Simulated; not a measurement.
Molecular dynamics, with input and output: SnCl4

The run: molecular dynamics of SnCl4. Method and program: RKS PBE-d4/def2-SVP.

The geometry comes from this level: B3LYP-D4/def2-SVP. Figures and captions count atoms from 1; the log counts them from 0 in places.

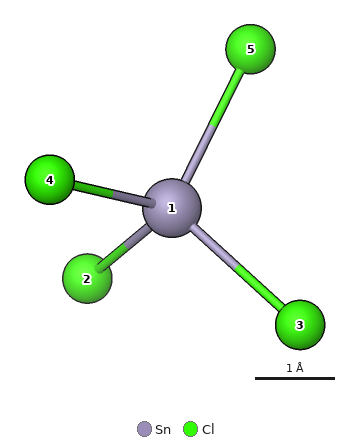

Fig. 1: The input geometry (ball-and-stick view, seen at a tilt; atoms are numbered from 1 in the order of the input). Sticks mark near contacts. Bond lengths as drawn: Cl–Sn 2.33 Å.

Key numbers:

```json
{"quantity": "outcome", "value": "finished"}
{"quantity": "mean temperature over the second half", "value": "936 K"}
{"quantity": "trajectory", "value": "30 steps, 30 fs"}
{"quantity": "ensemble", "value": "nvt_langevin"}
{"quantity": "temperature in the input", "value": "1000 K"}
{"quantity": "time step", "value": "1 fs"}
{"quantity": "potential energy (last step)", "value": "−55890.3503 eV"}
{"quantity": "mean-field energy (last step)", "value": "−55890.1175 eV"}
{"quantity": "dispersion energy (last step)", "value": "−0.2328 eV"}
{"quantity": "SCF solution under orbital rotations (last step)", "value": "stable"}
{"quantity": "largest force (length of the vector) (last step)", "value": "1.387 eV/Å"}
{"quantity": "dipole moment (last step)", "value": "0.88 D"}
{"quantity": "hardware", "value": "2 threads of Arm Neoverse V2, 23 GiB of memory available, shared host"}
{"quantity": "wall time", "value": "42 s (CPU time 80 s)"}
{"quantity": "peak memory", "value": "0.42 GiB"}
```

Remarks:

So short a trajectory is not equilibrated. The logged temperature at the start can lie below the typed one, since it is counted over all degrees of freedom.

Input file:
```yaml
crystal:
  periodic: [false, false, false]
  atoms:
    - {symbol: Sn, position_ang: [-0.000007, 0.000003, -0.000007]}
    - {symbol: Cl, position_ang: [0.010668, -0.017466, 2.334580]}
    - {symbol: Cl, position_ang: [2.197548, 0.010747, -0.788234]}
    - {symbol: Cl, position_ang: [-1.108291, 1.909504, -0.758881]}
    - {symbol: Cl, position_ang: [-1.099917, -1.902789, -0.787458]}
basis:
  gaussian: {orbitals: def2-SVP}
hamiltonian: {xc: {name: PBE}, dispersion: d4}
md: {timestep: 1 fs, n_steps: 30, ensemble: nvt_langevin, temperature: 1000, initial_velocities: maxwell_boltzmann, friction: 0.01, seed: 998}
scf: {omitted_lower_state_checks: [starts]}
```

Command:
```bash
dft run in.yaml --threads 2 --pin off --events-out ev --progress --plain --max-ram 4352MiB
```

Log:
```
Functional definition: PBE
  name "PBE"
  cite "Perdew, Burke & Ernzerhof, Phys. Rev. Lett. 77, 3865 (1996) doi:10.1103/PhysRevLett.77.3865"
  parent pbe
  parameter kappa = 0.804
  parameter beta = 0.06672455060314922
  exchange = pbe_x(kappa = kappa, mu = beta*pi^2/3)
  correlation = pbe_c(beta = beta)
these checks for a lower state are left out or cut short: starts
1071 factors; their error is unknown
mean field evaluation 1: about -55888.9902 eV, gradient 2.3e1 eV
mean field evaluation 2: about -55885.8031 eV, gradient 4.2e1 eV
mean field evaluation 4: about -55890.4164 eV, gradient 6.2e-1 eV
mean field evaluation 8: about -55890.3808 eV, gradient 3.3e-3 eV
mean field -55890.38079406 eV, -2053.9336103210 hartree, gradient 5.8e-6 eV, S^2 0.000000; 0 other end points of the search recorded, 0 dependent functions left out
the calculation of the forces begins
reference -55890.38082988 eV, -2053.9336116373 hartree; 45, 45 occupied and 53, 53 virtual orbitals, 1071 factors
md step     0: t =     0.00 fs  T =   800.0 K  F+E_penalty+E_count = -55890.62414438 eV  E_kin = 0.517040 eV  (21 SCF iters)
these checks for a lower state are left out or cut short: starts, cluster_reference, orbital_swaps, neighbouring_geometries, increment
1071 factors; their error is unknown
mean field evaluation 16: about -55890.3818 eV, gradient 3.5e-2 eV
mean field -55890.38179767 eV, -2053.9336472030 hartree, gradient 3.2e-5 eV, S^2 0.000000; 0 other end points of the search recorded, 0 dependent functions left out
the calculation of the forces begins
reference -55890.38183350 eV, -2053.9336485198 hartree; 45, 45 occupied and 53, 53 virtual orbitals, 1071 factors
md step     1: t =     1.00 fs  T =   831.9 K  F+E_penalty+E_count = -55890.62466799 eV  E_kin = 0.537629 eV  (23 SCF iters)
[... from here on the SCF iterations and repeated set-up lines of each step are left out, up to the last step ...]
md step     2: t =     2.00 fs  T =   915.1 K  F+E_penalty+E_count = -55890.62362244 eV  E_kin = 0.591418 eV  (23 SCF iters)
md step     3: t =     3.00 fs  T =   783.5 K  F+E_penalty+E_count = -55890.62090172 eV  E_kin = 0.506350 eV  (23 SCF iters)
md step     4: t =     4.00 fs  T =   759.8 K  F+E_penalty+E_count = -55890.61682861 eV  E_kin = 0.491082 eV  (23 SCF iters)
md step     5: t =     5.00 fs  T =   704.9 K  F+E_penalty+E_count = -55890.61136035 eV  E_kin = 0.455557 eV  (24 SCF iters)
md step     6: t =     6.00 fs  T =   678.5 K  F+E_penalty+E_count = -55890.60488169 eV  E_kin = 0.438489 eV  (24 SCF iters)
md step     7: t =     7.00 fs  T =   676.5 K  F+E_penalty+E_count = -55890.59728025 eV  E_kin = 0.437211 eV  (24 SCF iters)
md step     8: t =     8.00 fs  T =   689.6 K  F+E_penalty+E_count = -55890.58868114 eV  E_kin = 0.445709 eV  (24 SCF iters)
md step     9: t =     9.00 fs  T =   705.7 K  F+E_penalty+E_count = -55890.57977458 eV  E_kin = 0.456081 eV  (23 SCF iters)
md step    10: t =    10.00 fs  T =   911.8 K  F+E_penalty+E_count = -55890.57020780 eV  E_kin = 0.589324 eV  (24 SCF iters)
md step    11: t =    11.00 fs  T =   827.8 K  F+E_penalty+E_count = -55890.56083344 eV  E_kin = 0.535038 eV  (24 SCF iters)
md step    12: t =    12.00 fs  T =   919.4 K  F+E_penalty+E_count = -55890.55200612 eV  E_kin = 0.594186 eV  (24 SCF iters)
md step    13: t =    13.00 fs  T =   986.0 K  F+E_penalty+E_count = -55890.54219104 eV  E_kin = 0.637262 eV  (24 SCF iters)
md step    14: t =    14.00 fs  T =   954.8 K  F+E_penalty+E_count = -55890.53211624 eV  E_kin = 0.617091 eV  (24 SCF iters)
md step    15: t =    15.00 fs  T =   954.0 K  F+E_penalty+E_count = -55890.52190372 eV  E_kin = 0.616553 eV  (24 SCF iters)
md step    16: t =    16.00 fs  T =   958.0 K  F+E_penalty+E_count = -55890.51115412 eV  E_kin = 0.619146 eV  (25 SCF iters)
md step    17: t =    17.00 fs  T =   929.8 K  F+E_penalty+E_count = -55890.50019613 eV  E_kin = 0.600950 eV  (11 SCF iters)
md step    18: t =    18.00 fs  T =   961.5 K  F+E_penalty+E_count = -55890.48935831 eV  E_kin = 0.621409 eV  (25 SCF iters)
md step    19: t =    19.00 fs  T =   902.6 K  F+E_penalty+E_count = -55890.47943858 eV  E_kin = 0.583323 eV  (25 SCF iters)
md step    20: t =    20.00 fs  T =   863.8 K  F+E_penalty+E_count = -55890.46943538 eV  E_kin = 0.558283 eV  (24 SCF iters)
md step    21: t =    21.00 fs  T =   893.2 K  F+E_penalty+E_count = -55890.45806518 eV  E_kin = 0.577268 eV  (25 SCF iters)
md step    22: t =    22.00 fs  T =   888.0 K  F+E_penalty+E_count = -55890.44616921 eV  E_kin = 0.573945 eV  (25 SCF iters)
md step    23: t =    23.00 fs  T =  1061.9 K  F+E_penalty+E_count = -55890.43381415 eV  E_kin = 0.686315 eV  (24 SCF iters)
md step    24: t =    24.00 fs  T =  1049.0 K  F+E_penalty+E_count = -55890.42122096 eV  E_kin = 0.677988 eV  (25 SCF iters)
md step    25: t =    25.00 fs  T =   946.6 K  F+E_penalty+E_count = -55890.40984079 eV  E_kin = 0.611811 eV  (24 SCF iters)
md step    26: t =    26.00 fs  T =   985.7 K  F+E_penalty+E_count = -55890.39843710 eV  E_kin = 0.637043 eV  (12 SCF iters)
md step    27: t =    27.00 fs  T =   937.1 K  F+E_penalty+E_count = -55890.38621564 eV  E_kin = 0.605672 eV  (26 SCF iters)
md step    28: t =    28.00 fs  T =   932.8 K  F+E_penalty+E_count = -55890.37423131 eV  E_kin = 0.602871 eV  (25 SCF iters)
md step    29: t =    29.00 fs  T =   900.1 K  F+E_penalty+E_count = -55890.36210175 eV  E_kin = 0.581719 eV  (26 SCF iters)
these checks for a lower state are left out or cut short: starts, cluster_reference, orbital_swaps, neighbouring_geometries, increment
1071 factors; their error is unknown
mean field -55890.11749392 eV, -2053.9239342191 hartree, gradient 3.0e-5 eV, S^2 0.000000; 0 other end points of the search recorded, 0 dependent functions left out
the calculation of the forces begins
reference -55890.11752917 eV, -2053.9239355146 hartree; 45, 45 occupied and 53, 53 virtual orbitals, 1071 factors
these checks for a lower state are left out or cut short: starts
1071 factors; their error is unknown
mean field -55890.11749392 eV, -2053.9239342191 hartree, gradient 3.0e-5 eV, S^2 0.000000; 0 other end points of the search recorded, 0 dependent functions left out
the calculation of the forces begins
reference -55890.11752917 eV, -2053.9239355146 hartree; 45, 45 occupied and 53, 53 virtual orbitals, 1071 factors
md step    30: t =    30.00 fs  T =   817.7 K  F+E_penalty+E_count = -55890.35029471 eV  E_kin = 0.528461 eV  (12 SCF iters)
```

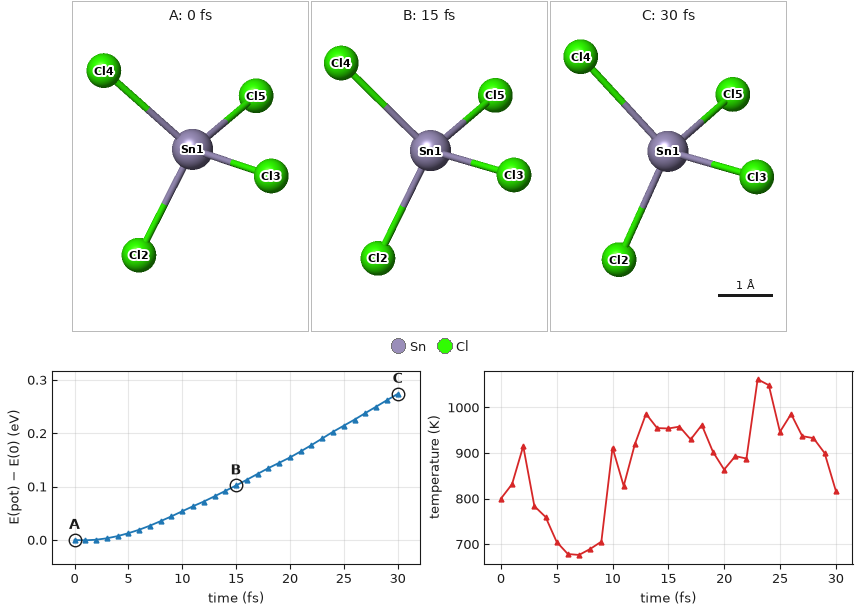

Fig. 2: Frames of the molecular dynamics (ball-and-stick, seen at a tilt) above the curves, on which the letters mark them. The trajectory kept here has 31 frames over 30 fs. The temperature starts at 800 K, ranges from 676 to 1062 K and averages 936 K over the second half. The potential energy ends 0.274 eV above its first value. After an unweighted best fit of the last frame on the first, the root-mean-square displacement is 0.15 Å.

```
Total energy: -55890.35032996 eV, -2053.9324907858 hartree
Atom 0 at     0.046864     0.071586     0.031016 Å, force    -0.594577    -0.323792    -0.618909 eV/Å
Atom 1 at    -0.184265    -0.160966     2.411075 Å, force     0.131061     0.268989    -0.764254 eV/Å
Atom 2 at     2.348395    -0.130765    -0.658326 Å, force    -0.809607     0.254639     0.308427 eV/Å
Atom 3 at    -1.204438     1.923823    -1.010956 Å, force     0.837992    -0.846661     0.710992 eV/Å
Atom 4 at    -1.084684    -1.845311    -0.914972 Å, force     0.435131     0.646825     0.363744 eV/Å
Dipole moment:     0.100770     0.116713     0.098471 e Å
Checks for a lower state left out: starts
```

Trajectory as extended XYZ (Å, eV, eV/Å), 18 of the 31 frames kept, from step=0 to step=30:
```
5
Properties=species:S:1:pos:R:3:forces:R:3 step=0 time_fs=0.0 energy=-55890.62414 temperature=800.0
Sn    0.0000    0.0000    0.0000    0.0006  -0.0003   0.0006
Cl    0.0107   -0.0175    2.3346    0.0004  -0.0007   0.0938
Cl    2.1975    0.0107   -0.7882    0.0884   0.0004  -0.0317
Cl   -1.1083    1.9095   -0.7589   -0.0450   0.0775  -0.0308
Cl   -1.0999   -1.9028   -0.7875   -0.0445  -0.0770  -0.0318
5
Properties=species:S:1:pos:R:3:forces:R:3 step=2 time_fs=2.0 energy=-55890.62362 temperature=915.1
Sn    0.0048    0.0030    0.0026   -0.1824   0.0950   0.0085
Cl   -0.0016   -0.0277    2.3460    0.0059   0.0161  -0.0413
Cl    2.2017   -0.0017   -0.7837    0.1025   0.0152  -0.0264
Cl   -1.1152    1.9191   -0.7753    0.0827  -0.1129   0.0617
Cl   -1.0988   -1.9005   -0.7947   -0.0088  -0.0135  -0.0025
5
Properties=species:S:1:pos:R:3:forces:R:3 step=4 time_fs=4.0 energy=-55890.61683 temperature=759.8
Sn    0.0089    0.0056    0.0054   -0.3339   0.1711  -0.0014
Cl   -0.0139   -0.0386    2.3573    0.0127   0.0331  -0.1687
Cl    2.2069   -0.0119   -0.7798    0.0885   0.0278  -0.0113
Cl   -1.1224    1.9283   -0.7922    0.2011  -0.2880   0.1511
Cl   -1.0985   -1.8991   -0.8026    0.0316   0.0559   0.0303
5
Properties=species:S:1:pos:R:3:forces:R:3 step=5 time_fs=5.0 energy=-55890.61136 temperature=704.9
Sn    0.0106    0.0070    0.0064   -0.4085   0.1956  -0.0094
Cl   -0.0198   -0.0442    2.3620    0.0165   0.0422  -0.2251
Cl    2.2088   -0.0166   -0.7787    0.0852   0.0342  -0.0052
Cl   -1.1264    1.9323   -0.8009    0.2540  -0.3650   0.1924
Cl   -1.0982   -1.8991   -0.8062    0.0527   0.0930   0.0474
5
Properties=species:S:1:pos:R:3:forces:R:3 step=7 time_fs=7.0 energy=-55890.59728 temperature=676.5
Sn    0.0134    0.0098    0.0083   -0.5311   0.2520  -0.0216
Cl   -0.0321   -0.0550    2.3710    0.0261   0.0606  -0.3291
Cl    2.2124   -0.0254   -0.7773    0.0694   0.0469   0.0099
Cl   -1.1360    1.9392   -0.8176    0.3529  -0.5036   0.2692
Cl   -1.0978   -1.8979   -0.8119    0.0827   0.1442   0.0715
5
Properties=species:S:1:pos:R:3:forces:R:3 step=9 time_fs=9.0 energy=-55890.57977 temperature=705.7
Sn    0.0158    0.0122    0.0094   -0.6124   0.2809  -0.0163
Cl   -0.0449   -0.0646    2.3806    0.0373   0.0783  -0.4470
Cl    2.2178   -0.0357   -0.7759    0.0266   0.0608   0.0337
Cl   -1.1464    1.9434   -0.8337    0.4370  -0.6126   0.3340
Cl   -1.0970   -1.8973   -0.8185    0.1115   0.1925   0.0956
5
Properties=species:S:1:pos:R:3:forces:R:3 step=11 time_fs=11.0 energy=-55890.56083 temperature=827.8
Sn    0.0179    0.0163    0.0099   -0.6484   0.2686  -0.0315
Cl   -0.0611   -0.0714    2.3886    0.0501   0.0951  -0.5508
Cl    2.2263   -0.0448   -0.7735   -0.0490   0.0763   0.0695
Cl   -1.1558    1.9454   -0.8524    0.5028  -0.6868   0.3874
Cl   -1.0948   -1.8956   -0.8289    0.1445   0.2468   0.1254
5
Properties=species:S:1:pos:R:3:forces:R:3 step=12 time_fs=12.0 energy=-55890.55201 temperature=919.4
Sn    0.0191    0.0187    0.0103   -0.6678   0.2483  -0.0535
Cl   -0.0693   -0.0750    2.3912    0.0561   0.1034  -0.5839
Cl    2.2304   -0.0486   -0.7714   -0.0785   0.0835   0.0846
Cl   -1.1590    1.9453   -0.8627    0.5278  -0.7109   0.4107
Cl   -1.0934   -1.8943   -0.8350    0.1624   0.2757   0.1420
5
Properties=species:S:1:pos:R:3:forces:R:3 step=14 time_fs=14.0 energy=-55890.53212 temperature=954.8
Sn    0.0215    0.0242    0.0118   -0.6890   0.1977  -0.0971
Cl   -0.0852   -0.0847    2.3970    0.0668   0.1240  -0.6506
Cl    2.2398   -0.0582   -0.7650   -0.1463   0.1011   0.1164
Cl   -1.1640    1.9456   -0.8837    0.5746  -0.7557   0.4578
Cl   -1.0885   -1.8925   -0.8462    0.1938   0.3328   0.1735
5
Properties=species:S:1:pos:R:3:forces:R:3 step=16 time_fs=16.0 energy=-55890.51115 temperature=958.0
Sn    0.0223    0.0303    0.0141   -0.6733   0.1352  -0.1310
Cl   -0.0981   -0.0946    2.4041    0.0736   0.1461  -0.7197
Cl    2.2502   -0.0680   -0.7548   -0.2328   0.1211   0.1496
Cl   -1.1701    1.9445   -0.9036    0.6129  -0.7846   0.4993
Cl   -1.0837   -1.8900   -0.8561    0.2196   0.3822   0.2018
5
Properties=species:S:1:pos:R:3:forces:R:3 step=18 time_fs=18.0 energy=-55890.48936 temperature=961.5
Sn    0.0234    0.0367    0.0153   -0.6472   0.0557  -0.1848
Cl   -0.1084   -0.1039    2.4080    0.0778   0.1675  -0.7645
Cl    2.2630   -0.0789   -0.7426   -0.3320   0.1419   0.1809
Cl   -1.1762    1.9427   -0.9237    0.6481  -0.8052   0.5361
Cl   -1.0823   -1.8874   -0.8654    0.2533   0.4400   0.2322
5
Properties=species:S:1:pos:R:3:forces:R:3 step=19 time_fs=19.0 energy=-55890.47944 temperature=902.6
Sn    0.0238    0.0397    0.0156   -0.6208   0.0170  -0.2187
Cl   -0.1138   -0.1090    2.4085    0.0798   0.1778  -0.7749
Cl    2.2698   -0.0845   -0.7368   -0.3880   0.1526   0.1980
Cl   -1.1786    1.9413   -0.9333    0.6617  -0.8088   0.5515
Cl   -1.0825   -1.8850   -0.8701    0.2673   0.4614   0.2441
5
Properties=species:S:1:pos:R:3:forces:R:3 step=21 time_fs=21.0 energy=-55890.45806 temperature=893.2
Sn    0.0259    0.0459    0.0169   -0.5879  -0.0559  -0.2990
Cl   -0.1256   -0.1185    2.4088    0.0868   0.1963  -0.7817
Cl    2.2837   -0.0947   -0.7260   -0.4919   0.1728   0.2296
Cl   -1.1835    1.9391   -0.9503    0.6930  -0.8189   0.5820
Cl   -1.0844   -1.8790   -0.8791    0.3000   0.5056   0.2691
5
Properties=species:S:1:pos:R:3:forces:R:3 step=23 time_fs=23.0 energy=-55890.43381 temperature=1061.9
Sn    0.0300    0.0522    0.0188   -0.5813  -0.1060  -0.3715
Cl   -0.1373   -0.1291    2.4094    0.0964   0.2158  -0.7882
Cl    2.2978   -0.1036   -0.7148   -0.5748   0.1919   0.2541
Cl   -1.1887    1.9377   -0.9668    0.7319  -0.8366   0.6179
Cl   -1.0859   -1.8702   -0.8872    0.3277   0.5348   0.2877
5
Properties=species:S:1:pos:R:3:forces:R:3 step=25 time_fs=25.0 energy=-55890.40984 temperature=946.6
Sn    0.0352    0.0587    0.0221   -0.5823  -0.1611  -0.4391
Cl   -0.1496   -0.1396    2.4107    0.1064   0.2348  -0.7898
Cl    2.3123   -0.1124   -0.6999   -0.6438   0.2114   0.2726
Cl   -1.1925    1.9350   -0.9820    0.7663  -0.8456   0.6505
Cl   -1.0852   -1.8613   -0.8948    0.3535   0.5605   0.3058
5
Properties=species:S:1:pos:R:3:forces:R:3 step=26 time_fs=26.0 energy=-55890.39844 temperature=985.7
Sn    0.0379    0.0617    0.0242   -0.5902  -0.1903  -0.4772
Cl   -0.1564   -0.1436    2.4110    0.1116   0.2422  -0.7832
Cl    2.3193   -0.1163   -0.6918   -0.6728   0.2206   0.2796
Cl   -1.1954    1.9329   -0.9882    0.7834  -0.8482   0.6646
Cl   -1.0843   -1.8577   -0.8983    0.3680   0.5757   0.3162
5
Properties=species:S:1:pos:R:3:forces:R:3 step=28 time_fs=28.0 energy=-55890.37423 temperature=932.8
Sn    0.0425    0.0666    0.0278   -0.5943  -0.2515  -0.5541
Cl   -0.1710   -0.1512    2.4111    0.1219   0.2548  -0.7714
Cl    2.3340   -0.1239   -0.6752   -0.7434   0.2382   0.2957
Cl   -1.2013    1.9280   -1.0001    0.8149  -0.8508   0.6902
Cl   -1.0842   -1.8513   -0.9066    0.4009   0.6094   0.3397
5
Properties=species:S:1:pos:R:3:forces:R:3 step=30 time_fs=30.0 energy=-55890.35029 temperature=817.7
Sn    0.0469    0.0716    0.0310   -0.5946  -0.3238  -0.6189
Cl   -0.1843   -0.1610    2.4111    0.1311   0.2690  -0.7643
Cl    2.3484   -0.1308   -0.6583   -0.8096   0.2546   0.3084
Cl   -1.2044    1.9238   -1.0110    0.8380  -0.8467   0.7110
Cl   -1.0847   -1.8453   -0.9150    0.4351   0.6468   0.3637
```

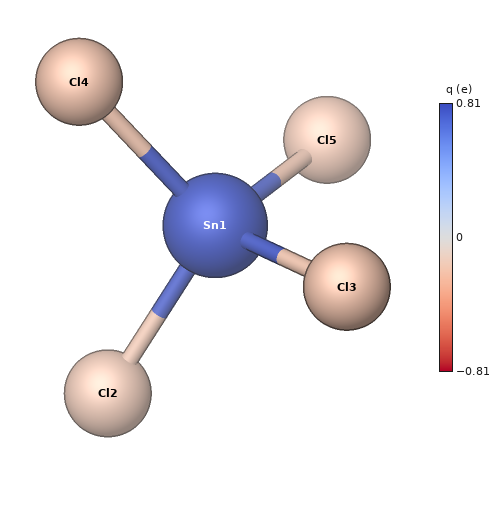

Fig. 3: Mulliken charges, as the colour of each atom (ball-and-stick view, seen at a tilt; atoms are numbered from 1 in the order of the input). By element: Sn +0.77 and Cl −0.21 to −0.18 e.
